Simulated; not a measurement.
# GaP: relaxing cell and atoms and dielectric response

Aim: for GaP, 2 runs in a chain (relaxing cell and atoms and dielectric response).

Computed with an electronic-structure code (DFT LDA, scalar-relativistic, plane waves, PAW, unless a step's input says otherwise).

**Experimental background.**

From “Selective Growth of GaP Crystals on CMOS-Compatible Si Nanotip Wafers by Gas Source Molecular Beam Epitaxy”, 2024, pmc:10995952, for a bulk crystal of GaP: lattice constant a 5.4505 Å.

How close the calculation comes is told below.

## 1. The system as given

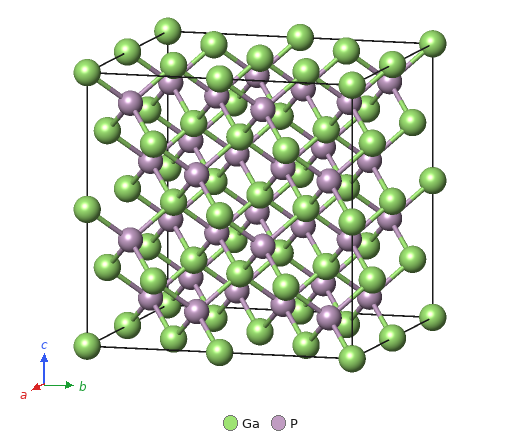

The starting structure, seen slightly off an axis (gallium green, phosphorus pink). Atoms on the faces are drawn again on the opposite ones.

As a file:

```
Ga P
1.0
    10.90100    0.00000    0.00000
     0.00000   10.90100    0.00000
     0.00000    0.00000   10.90100
Ga P
32 32
Direct
  0.00000 0.00000 0.00000
  0.00000 0.00000 0.50000
  0.00000 0.50000 0.00000
  0.00000 0.50000 0.50000
  0.50000 0.00000 0.00000
  0.50000 0.00000 0.50000
  0.50000 0.50000 0.00000
  0.50000 0.50000 0.50000
  0.00000 0.25000 0.25000
  0.00000 0.25000 0.75000
  0.00000 0.75000 0.25000
  0.00000 0.75000 0.75000
  0.50000 0.25000 0.25000
  0.50000 0.25000 0.75000
  0.50000 0.75000 0.25000
  0.50000 0.75000 0.75000
  0.25000 0.00000 0.25000
  0.25000 0.00000 0.75000
  0.25000 0.50000 0.25000
  0.25000 0.50000 0.75000
  0.75000 0.00000 0.25000
  0.75000 0.00000 0.75000
  0.75000 0.50000 0.25000
  0.75000 0.50000 0.75000
  0.25000 0.25000 0.00000
  0.25000 0.25000 0.50000
  0.25000 0.75000 0.00000
  0.25000 0.75000 0.50000
  0.75000 0.25000 0.00000
  0.75000 0.25000 0.50000
  0.75000 0.75000 0.00000
  0.75000 0.75000 0.50000
  0.12500 0.12500 0.12500
  0.12500 0.12500 0.62500
  0.12500 0.62500 0.12500
  0.12500 0.62500 0.62500
  0.62500 0.12500 0.12500
  0.62500 0.12500 0.62500
  0.62500 0.62500 0.12500
  0.62500 0.62500 0.62500
  0.12500 0.37500 0.37500
  0.12500 0.37500 0.87500
  0.12500 0.87500 0.37500
  0.12500 0.87500 0.87500
  0.62500 0.37500 0.37500
  0.62500 0.37500 0.87500
  0.62500 0.87500 0.37500
  0.62500 0.87500 0.87500
  0.37500 0.12500 0.37500
  0.37500 0.12500 0.87500
  0.37500 0.62500 0.37500
  0.37500 0.62500 0.87500
  0.87500 0.12500 0.37500
  0.87500 0.12500 0.87500
  0.87500 0.62500 0.37500
  0.87500 0.62500 0.87500
  0.37500 0.37500 0.12500
  0.37500 0.37500 0.62500
  0.37500 0.87500 0.12500
  0.37500 0.87500 0.62500
  0.87500 0.37500 0.12500
  0.87500 0.37500 0.62500
  0.87500 0.87500 0.12500
  0.87500 0.87500 0.62500
```

## 2. Relaxing cell and atoms: GaP, no spin

input.yaml

```yaml
crystal:
  lattice:
    - [10.901, 0.0, 0.0]
    - [0.0, 10.901, 0.0]
    - [0.0, 0.0, 10.901]
  atoms:
    - { symbol: Ga, position: [0.0, 0.0, 0.0] }
    - { symbol: Ga, position: [0.0, 0.0, 0.5] }
    - { symbol: Ga, position: [0.0, 0.5, 0.0] }
    - { symbol: Ga, position: [0.0, 0.5, 0.5] }
    - { symbol: Ga, position: [0.5, 0.0, 0.0] }
    - { symbol: Ga, position: [0.5, 0.0, 0.5] }
    - { symbol: Ga, position: [0.5, 0.5, 0.0] }
    - { symbol: Ga, position: [0.5, 0.5, 0.5] }
    - { symbol: Ga, position: [0.0, 0.25, 0.25] }
    - { symbol: Ga, position: [0.0, 0.25, 0.75] }
    - { symbol: Ga, position: [0.0, 0.75, 0.25] }
    - { symbol: Ga, position: [0.0, 0.75, 0.75] }
    - { symbol: Ga, position: [0.5, 0.25, 0.25] }
    - { symbol: Ga, position: [0.5, 0.25, 0.75] }
    - { symbol: Ga, position: [0.5, 0.75, 0.25] }
    - { symbol: Ga, position: [0.5, 0.75, 0.75] }
    - { symbol: Ga, position: [0.25, 0.0, 0.25] }
    - { symbol: Ga, position: [0.25, 0.0, 0.75] }
    - { symbol: Ga, position: [0.25, 0.5, 0.25] }
    - { symbol: Ga, position: [0.25, 0.5, 0.75] }
    - { symbol: Ga, position: [0.75, 0.0, 0.25] }
    - { symbol: Ga, position: [0.75, 0.0, 0.75] }
    - { symbol: Ga, position: [0.75, 0.5, 0.25] }
    - { symbol: Ga, position: [0.75, 0.5, 0.75] }
    - { symbol: Ga, position: [0.25, 0.25, 0.0] }
    - { symbol: Ga, position: [0.25, 0.25, 0.5] }
    - { symbol: Ga, position: [0.25, 0.75, 0.0] }
    - { symbol: Ga, position: [0.25, 0.75, 0.5] }
    - { symbol: Ga, position: [0.75, 0.25, 0.0] }
    - { symbol: Ga, position: [0.75, 0.25, 0.5] }
    - { symbol: Ga, position: [0.75, 0.75, 0.0] }
    - { symbol: Ga, position: [0.75, 0.75, 0.5] }
    - { symbol: P, position: [0.125, 0.125, 0.125] }
    - { symbol: P, position: [0.125, 0.125, 0.625] }
    - { symbol: P, position: [0.125, 0.625, 0.125] }
    - { symbol: P, position: [0.125, 0.625, 0.625] }
    - { symbol: P, position: [0.625, 0.125, 0.125] }
    - { symbol: P, position: [0.625, 0.125, 0.625] }
    - { symbol: P, position: [0.625, 0.625, 0.125] }
    - { symbol: P, position: [0.625, 0.625, 0.625] }
    - { symbol: P, position: [0.125, 0.375, 0.375] }
    - { symbol: P, position: [0.125, 0.375, 0.875] }
    - { symbol: P, position: [0.125, 0.875, 0.375] }
    - { symbol: P, position: [0.125, 0.875, 0.875] }
    - { symbol: P, position: [0.625, 0.375, 0.375] }
    - { symbol: P, position: [0.625, 0.375, 0.875] }
    - { symbol: P, position: [0.625, 0.875, 0.375] }
    - { symbol: P, position: [0.625, 0.875, 0.875] }
    - { symbol: P, position: [0.375, 0.125, 0.375] }
    - { symbol: P, position: [0.375, 0.125, 0.875] }
    - { symbol: P, position: [0.375, 0.625, 0.375] }
    - { symbol: P, position: [0.375, 0.625, 0.875] }
    - { symbol: P, position: [0.875, 0.125, 0.375] }
    - { symbol: P, position: [0.875, 0.125, 0.875] }
    - { symbol: P, position: [0.875, 0.625, 0.375] }
    - { symbol: P, position: [0.875, 0.625, 0.875] }
    - { symbol: P, position: [0.375, 0.375, 0.125] }
    - { symbol: P, position: [0.375, 0.375, 0.625] }
    - { symbol: P, position: [0.375, 0.875, 0.125] }
    - { symbol: P, position: [0.375, 0.875, 0.625] }
    - { symbol: P, position: [0.875, 0.375, 0.125] }
    - { symbol: P, position: [0.875, 0.375, 0.625] }
    - { symbol: P, position: [0.875, 0.875, 0.125] }
    - { symbol: P, position: [0.875, 0.875, 0.625] }
scf:
  occupations: { method: fixed }
output:
  forces: true
  stress: true
  eigenvalues: true
hamiltonian:
  xc: lda
kpoints:
  mp_grid: { grid: [2, 2, 2] }
relax:
  f_tol: 0.01
  cell: { stress_tol: 0.05 }
```

Command:

```sh
dft run input.yaml --threads 16 --pin off --max-ram 49152MiB --backend cpu --events-out ev --progress --plain --runs-dir out
```

Output:

```text
Warning: RAYON_NUM_THREADS=16 ignored (pool sized by the plan → 16); use --threads N
Engine: dft, x86_64-unknown-linux-gnu
Pseudopotentials: kind: paw
Pseudopotential: Ga, paw, valence charge 13, recommended cutoff 420 eV (normal), Ga.paw
Pseudopotential: P, paw, valence charge 5, recommended cutoff 420 eV (normal), P.paw
Functional definition: SPW92
  exchange = slater_x
  correlation = pw_c
Crystal: 64 atoms, lattice volume = 1295.385 Å³
Basis set: ecut = 420 eV, 25341 PW (Γ)
Bands: 352, of which v1, the nominal top of the filled ones, is band 288 counted from 1 (287 counted from 0)
Symmetry: 768 space group operations
Space group: F-43m (ITA 216), of the structure as read, at distance tolerance 1.1e-4 Å
k-points: 4 of 8
Non-local potential: Ga, projectors of the file, l = 0: 2, l = 1: 2, l = 2: 3, l = 3: 1
Non-local potential: P, projectors of the file, l = 0: 2, l = 1: 2, l = 2: 2
PAW form: soft (Blöchl's): semilocal exchange-correlation on the pseudo side does not see the compensation charge
PAW frozen core: Ga, regenerated for the run's functional, and the local potential with it (the file was generated under x = pbe(κ = 0.804, μ = 0.2195149727645171), c = pbe(β = 0.06672455060314922))
PAW frozen core: P, regenerated for the run's functional, and the local potential with it (the file was generated under x = pbe(κ = 0.804, μ = 0.2195149727645171), c = pbe(β = 0.06672455060314922))
PAW one-centre angular grid: Ga, 590 points (default); XC on 64 Gauss nodes
PAW one-centre angular grid: P, 110 points (default); XC on 64 Gauss nodes
Initial density: superposition of atomic densities (neutral atoms: chi_scale 0, normalization atom), corrected by the library's trained network
Initial wavefunctions: pseudopotential atomic-orbital guess
Functional: x = slater, c = lda
SCF iter   1: F=—  HF=-141880.293743 eV  |F-HF|=—  |Δ(HF+E_count)|=         —  Δρ=6.83e-3  dr2=5.46e-1  ethr=1.77e-3  ⟨swp⟩=6.0  Hψ=5161  notcnv=0  defer=231
preconditioner: auto → Resta (q_TF=auto, 2.384 Å⁻¹)  ε∞=4.2  [insulator: Δε(μ)=1.434 eV  Ē_g=13.925 eV  n_scr=304 (ndim 8)  ℏωp=24.8 eV  f_vac=0.013  ε∞_Penn≈4.2]
SCF iter   2: F=—  HF=-141880.136887 eV  |F-HF|=—  |Δ(HF+E_count)|=   1.57e-1  Δρ=3.13e-3  dr2=1.11e-1  ethr=9.48e-5  ⟨swp⟩=2.2  Hψ=1930  notcnv=0  defer=239
SCF iter   3: F=—  HF=-141880.109811 eV  |F-HF|=—  |Δ(HF+E_count)|=   2.71e-2  Δρ=7.31e-4  dr2=5.06e-3  ethr=1.92e-5  ⟨swp⟩=2.5  Hψ=1713  notcnv=0  defer=240
SCF iter   4: F=—  HF=-141880.108840 eV  |F-HF|=—  |Δ(HF+E_count)|=   9.71e-4  Δρ=3.11e-4  dr2=1.25e-3  ethr=8.79e-7  ⟨swp⟩=2.0  Hψ=2340  notcnv=0  defer=239
SCF iter   5: F=—  HF=-141880.108373 eV  |F-HF|=—  |Δ(HF+E_count)|=   4.66e-4  Δρ=8.98e-5  dr2=1.09e-4  ethr=2.18e-7  ⟨swp⟩=2.0  Hψ=2331  notcnv=0  defer=239
SCF iter   6: F=—  HF=-141880.108320 eV  |F-HF|=—  |Δ(HF+E_count)|=   5.32e-5  Δρ=1.48e-5  dr2=2.22e-6  ethr=1.88e-8  ⟨swp⟩=2.0  Hψ=1659  notcnv=0  defer=237
SCF iter   7: F=—  HF=-141880.107382 eV  |F-HF|=—  |Δ(HF+E_count)|=   9.38e-4  Δρ=2.48e-6  dr2=5.59e-8  ethr=1.74e-11  ⟨swp⟩=14.5  Hψ=9474  notcnv=0
SCF iter   8: F=-141880.107382 eV  HF=-141880.107382 eV  |F-HF|=2.91e-10  |Δ(HF+E_count)|=   1.58e-8  Δρ=5.15e-7  dr2=2.57e-9  ethr=9.71e-12  ⟨swp⟩=2.0  Hψ=3775  notcnv=0
SCF 1 converged in 8 iterations: F = -141880.107382 eV  dr2 = 2.57e-9
relax step   1: F+E_penalty+E_count = -141880.10738173 eV  Δ(F+E_penalty+E_count) = +0.000e0 eV  max|allowed force component| = 1.571e-22 eV/Å  Δτ_max = 0.0000 Å  P = -2.752 GPa  Ω = 1295.385 Å³  (8 SCF iters, dr2 threshold 1.00e-7 eV, accepted)
[... 13 lines left out ...]
relax step   2: F+E_penalty+E_count = -141880.46603638 eV  Δ(F+E_penalty+E_count) = -3.587e-1 eV  max|allowed force component| = 1.224e-22 eV/Å  Δτ_max = 0.0000 Å  P = -0.663 GPa  Ω = 1263.033 Å³  energy of the carried Pulay correction = +8.895e-3 eV  (6 SCF iters, dr2 threshold 6.40e-6 eV, accepted)
[... 21 lines left out ...]
relax step   4: F+E_penalty+E_count = -141880.47682580 eV  Δ(F+E_penalty+E_count) = +1.149e-2 eV  max|allowed force component| = 1.092e-22 eV/Å  Δτ_max = 0.0000 Å  P = +0.034 GPa  Ω = 1253.097 Å³  stress off target by 3.43e-2 GPa  SCF on the basis re-selected at this cell (its energy is not comparable with the rows above)  (5 SCF iters)
[... 1 line left out ...]
SCF converged after 5 iterations
Free energy (F): -141880.476826 eV
Harris-Foulkes:  -141880.476826 eV  (|F-HF|=4.37e-10)
Internal energy: -141880.476826 eV  (E = F + TS)
E sigma→0 (E₀):  -141880.476826 eV
Fermi energy:    7.267654 eV
--- Per-component energies (eV) ---
  E_band       = -1864.950143
  E_kinetic    = 6006.737481
  E_local      = -69875.158838  (includes V_loc(G=0)·N_el)
  E_nonlocal   = 14785.493154
  E_hartree    = 32285.548565
  E_xc         = -4181.367518
  E_vxc        = -3851.433936  (∫ρ·V_xc dr)
  E_paw        = -78488.858448  (= ΣΔE_a)
  E_vpaw       = -13501.684032  (= ΣTr[D̂ρ^β])
  E_aug_tail   = -0.004066  (compensation charges beyond the density's cutoff)
  E_ewald      = -42471.933761
  E_core_change = 59.066605  (= ΣΔE_core)
  E_smearing   = -0.000000  (= −TS)
  E_closure    = 0.000000  (closes the sum)
  Σ components = -141880.476826   (vs F -141880.476826, Δ=0.00e0)
--- Forces (eV/Å), atoms counted from 1 ---
  atom   1  Ga    -0.00000000     0.00000000     0.00000000
  atom   2  Ga     0.00000000     0.00000000     0.00000000
  atom   3  Ga     0.00000000     0.00000000     0.00000000
  atom   4  Ga     0.00000000     0.00000000     0.00000000
  atom   5  Ga    -0.00000000    -0.00000000     0.00000000
  atom   6  Ga    -0.00000000    -0.00000000     0.00000000
  atom   7  Ga     0.00000000     0.00000000     0.00000000
  atom   8  Ga    -0.00000000     0.00000000     0.00000000
  atom   9  Ga     0.00000000     0.00000000     0.00000000
  atom  10  Ga    -0.00000000     0.00000000     0.00000000
  atom  11  Ga     0.00000000     0.00000000     0.00000000
  atom  12  Ga     0.00000000     0.00000000     0.00000000
  atom  13  Ga     0.00000000     0.00000000     0.00000000
  atom  14  Ga    -0.00000000     0.00000000     0.00000000
  atom  15  Ga    -0.00000000     0.00000000     0.00000000
  atom  16  Ga    -0.00000000     0.00000000     0.00000000
  atom  17  Ga    -0.00000000    -0.00000000     0.00000000
  atom  18  Ga    -0.00000000    -0.00000000     0.00000000
  atom  19  Ga    -0.00000000     0.00000000     0.00000000
  atom  20  Ga    -0.00000000     0.00000000     0.00000000
  atom  21  Ga     0.00000000    -0.00000000     0.00000000
  atom  22  Ga     0.00000000    -0.00000000     0.00000000
  atom  23  Ga     0.00000000     0.00000000     0.00000000
  atom  24  Ga     0.00000000     0.00000000     0.00000000
  atom  25  Ga    -0.00000000     0.00000000     0.00000000
  atom  26  Ga    -0.00000000     0.00000000     0.00000000
  atom  27  Ga    -0.00000000    -0.00000000     0.00000000
  atom  28  Ga    -0.00000000    -0.00000000     0.00000000
  atom  29  Ga     0.00000000     0.00000000     0.00000000
  atom  30  Ga     0.00000000     0.00000000     0.00000000
  atom  31  Ga     0.00000000    -0.00000000     0.00000000
  atom  32  Ga     0.00000000    -0.00000000     0.00000000
  atom  33  P     -0.00000000     0.00000000     0.00000000
  atom  34  P     -0.00000000    -0.00000000     0.00000000
  atom  35  P      0.00000000     0.00000000     0.00000000
  atom  36  P     -0.00000000     0.00000000     0.00000000
  atom  37  P      0.00000000    -0.00000000     0.00000000
  atom  38  P     -0.00000000    -0.00000000     0.00000000
  atom  39  P      0.00000000     0.00000000     0.00000000
  atom  40  P     -0.00000000     0.00000000     0.00000000
  atom  41  P     -0.00000000     0.00000000     0.00000000
  atom  42  P     -0.00000000     0.00000000     0.00000000
  atom  43  P     -0.00000000     0.00000000     0.00000000
  atom  44  P     -0.00000000     0.00000000     0.00000000
  atom  45  P     -0.00000000    -0.00000000     0.00000000
  atom  46  P     -0.00000000     0.00000000     0.00000000
  atom  47  P     -0.00000000     0.00000000     0.00000000
  atom  48  P     -0.00000000     0.00000000     0.00000000
  atom  49  P      0.00000000    -0.00000000     0.00000000
  atom  50  P      0.00000000     0.00000000     0.00000000
  atom  51  P      0.00000000    -0.00000000     0.00000000
  atom  52  P      0.00000000     0.00000000     0.00000000
  atom  53  P     -0.00000000    -0.00000000     0.00000000
  atom  54  P      0.00000000     0.00000000     0.00000000
  atom  55  P     -0.00000000    -0.00000000     0.00000000
  atom  56  P     -0.00000000    -0.00000000     0.00000000
  atom  57  P      0.00000000    -0.00000000     0.00000000
  atom  58  P      0.00000000     0.00000000     0.00000000
  atom  59  P      0.00000000    -0.00000000     0.00000000
  atom  60  P     -0.00000000    -0.00000000     0.00000000
  atom  61  P      0.00000000     0.00000000     0.00000000
  atom  62  P      0.00000000     0.00000000     0.00000000
  atom  63  P     -0.00000000     0.00000000     0.00000000
  atom  64  P     -0.00000000     0.00000000     0.00000000
  max |Σ_I F_I| component: 1.32e-22 eV/Å
--- Stress (GPa, compression-positive) ---
        0.034308      -0.000000      -0.000000
       -0.000000       0.034308      -0.000000
       -0.000000      -0.000000       0.034308
  P = ⅓ Tr σ = 0.0343 GPa (0.343 kbar)
--- Band table (eV) ---
[... 4 lines left out ...]
--- Relaxed structure (3 steps of the walk, 3 accepted, 1 SCFs on fresh bases) ---
  F+E_penalty+E_count = -141880.47682580 eV   max|allowed force component| = 1.092e-22 eV/Å   (the final SCF, on the basis selected at the relaxed cell)
  cell:  # Å, volume = 1253.0969 Å³
    - [10.781062233277645, -6.792915408015812e-33, 9.205945134170987e-32]
    - [1.183243209582908e-32, 10.781062233277645, 1.1998944788937559e-32]
    - [9.205945134170987e-32, 1.1998944788937559e-32, 10.781062233277645]
  atoms:
    - { symbol: Ga, position: [2.425016485502893e-35, -8.746025913282543e-36, -2.5849157797460164e-35] }
    - { symbol: Ga, position: [5.750317937457571e-35, 6.707682836303972e-35, 0.5] }
    - { symbol: Ga, position: [2.0665289894391217e-34, 0.5, -1.0160084188099766e-35] }
    - { symbol: Ga, position: [2.2639076574278557e-34, 0.5, 0.5] }
    - { symbol: Ga, position: [0.5, -1.270280107576056e-35, 1.7847902790487998e-35] }
    - { symbol: Ga, position: [0.5, -1.0586386453969934e-35, 0.5] }
    - { symbol: Ga, position: [0.5, 0.5, -1.6739373121055829e-35] }
    - { symbol: Ga, position: [0.5, 0.5, 0.5] }
    - { symbol: Ga, position: [7.51016270448992e-35, 0.25, 0.25] }
    - { symbol: Ga, position: [2.311987076553303e-34, 0.25, 0.75] }
    - { symbol: Ga, position: [2.1518757095135077e-34, 0.75, 0.25] }
    - { symbol: Ga, position: [1.268732695051133e-34, 0.75, 0.75] }
    - { symbol: Ga, position: [0.5, 0.25, 0.25] }
    - { symbol: Ga, position: [0.5, 0.25, 0.75] }
    - { symbol: Ga, position: [0.5, 0.75, 0.25] }
    - { symbol: Ga, position: [0.5, 0.75, 0.75] }
    - { symbol: Ga, position: [0.25, 9.854699360879484e-35, 0.25] }
    - { symbol: Ga, position: [0.25, 3.4870518901009786e-35, 0.75] }
    - { symbol: Ga, position: [0.25, 0.5, 0.25] }
    - { symbol: Ga, position: [0.25, 0.5, 0.75] }
    - { symbol: Ga, position: [0.75, 4.7845060712855956e-35, 0.25] }
    - { symbol: Ga, position: [0.75, -1.568619804601484e-36, 0.75] }
    - { symbol: Ga, position: [0.75, 0.5, 0.25] }
    - { symbol: Ga, position: [0.75, 0.5, 0.75] }
    - { symbol: Ga, position: [0.25, 0.25, 3.596610853539448e-36] }
    - { symbol: Ga, position: [0.25, 0.25, 0.5] }
    - { symbol: Ga, position: [0.25, 0.75, -3.040189346314425e-36] }
    - { symbol: Ga, position: [0.25, 0.75, 0.5] }
    - { symbol: Ga, position: [0.75, 0.25, -1.2080960502442718e-35] }
    - { symbol: Ga, position: [0.75, 0.25, 0.5] }
    - { symbol: Ga, position: [0.75, 0.75, -1.1114771218582008e-35] }
    - { symbol: Ga, position: [0.75, 0.75, 0.5] }
    - { symbol: P, position: [0.125, 0.125, 0.125] }
    - { symbol: P, position: [0.125, 0.125, 0.6249999999999999] }
    - { symbol: P, position: [0.125, 0.6249999999999999, 0.125] }
    - { symbol: P, position: [0.125, 0.6249999999999999, 0.6249999999999999] }
    - { symbol: P, position: [0.6249999999999999, 0.125, 0.125] }
    - { symbol: P, position: [0.6249999999999999, 0.125, 0.6249999999999999] }
    - { symbol: P, position: [0.6249999999999999, 0.6249999999999999, 0.125] }
    - { symbol: P, position: [0.6249999999999999, 0.6249999999999999, 0.6249999999999999] }
    - { symbol: P, position: [0.125, 0.375, 0.375] }
    - { symbol: P, position: [0.125, 0.375, 0.8750000000000001] }
    - { symbol: P, position: [0.125, 0.8750000000000001, 0.375] }
    - { symbol: P, position: [0.125, 0.8750000000000001, 0.8750000000000001] }
    - { symbol: P, position: [0.6249999999999999, 0.375, 0.375] }
    - { symbol: P, position: [0.6249999999999999, 0.375, 0.8750000000000001] }
    - { symbol: P, position: [0.6249999999999999, 0.8750000000000001, 0.375] }
    - { symbol: P, position: [0.6249999999999999, 0.8750000000000001, 0.8750000000000001] }
    - { symbol: P, position: [0.375, 0.125, 0.375] }
    - { symbol: P, position: [0.375, 0.125, 0.8750000000000001] }
    - { symbol: P, position: [0.375, 0.6249999999999999, 0.375] }
    - { symbol: P, position: [0.375, 0.6249999999999999, 0.8750000000000001] }
    - { symbol: P, position: [0.8750000000000001, 0.125, 0.375] }
    - { symbol: P, position: [0.8750000000000001, 0.125, 0.8750000000000001] }
    - { symbol: P, position: [0.8750000000000001, 0.6249999999999999, 0.375] }
    - { symbol: P, position: [0.8750000000000001, 0.6249999999999999, 0.8750000000000001] }
    - { symbol: P, position: [0.375, 0.375, 0.125] }
    - { symbol: P, position: [0.375, 0.375, 0.6249999999999999] }
    - { symbol: P, position: [0.375, 0.8750000000000001, 0.125] }
    - { symbol: P, position: [0.375, 0.8750000000000001, 0.6249999999999999] }
    - { symbol: P, position: [0.8750000000000001, 0.375, 0.125] }
    - { symbol: P, position: [0.8750000000000001, 0.375, 0.6249999999999999] }
    - { symbol: P, position: [0.8750000000000001, 0.8750000000000001, 0.125] }
    - { symbol: P, position: [0.8750000000000001, 0.8750000000000001, 0.6249999999999999] }
```

Wall time 19 s (16 threads of AMD EPYC 9R45 (Zen 5), shared host); peak memory 8.4 GiB.

The steps of the relaxation:

```csv
step,E - E(step 1) (eV/cell),largest force component (eV/Å),pressure (GPa),volume (Å³)
1,0.0000,0.0000,-2.75,1295.39
2,-0.3587,0.0000,-0.66,1263.03
3,-0.3809,0.0000,0.04,1253.10
4,-0.3694,0.0000,0.03,1253.10
```

Step 1 is the start. Step 4 repeats the geometry before it on a plane-wave basis chosen anew for that cell, so its energy need not be comparable with the rows above.

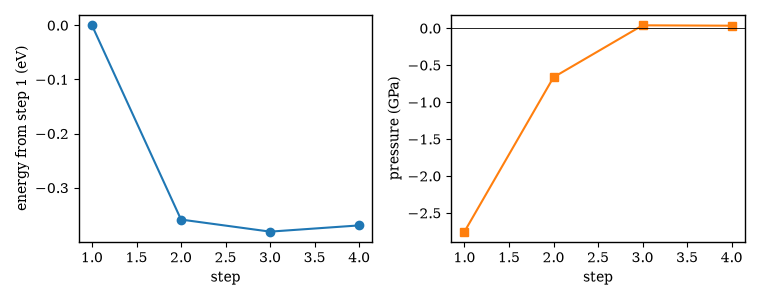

Energy and pressure along the relaxation.

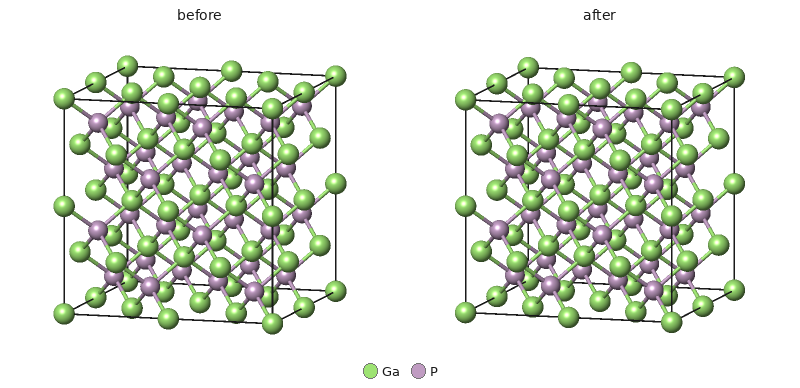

The structure before (left) and after (right) the relaxation, drawn at the same scale.

|  | before | after | change |
| --- | --- | --- | --- |
| a (Å) | 10.901 | 10.781 | -1.1 % |
| b (Å) | 10.901 | 10.781 | -1.1 % |
| c (Å) | 10.901 | 10.781 | -1.1 % |
| volume (Å³/atom) | 20.24 | 19.58 | -3.3 % |
| shortest distance (Å) | 2.360 | 2.334 | -1.1 % |
| space group (0.01 Å) | F-43m | F-43m | same |

The run keeps the 768 symmetry operations of the start, so it could not have lowered the symmetry.

(Part 1 of 2 ends here.)
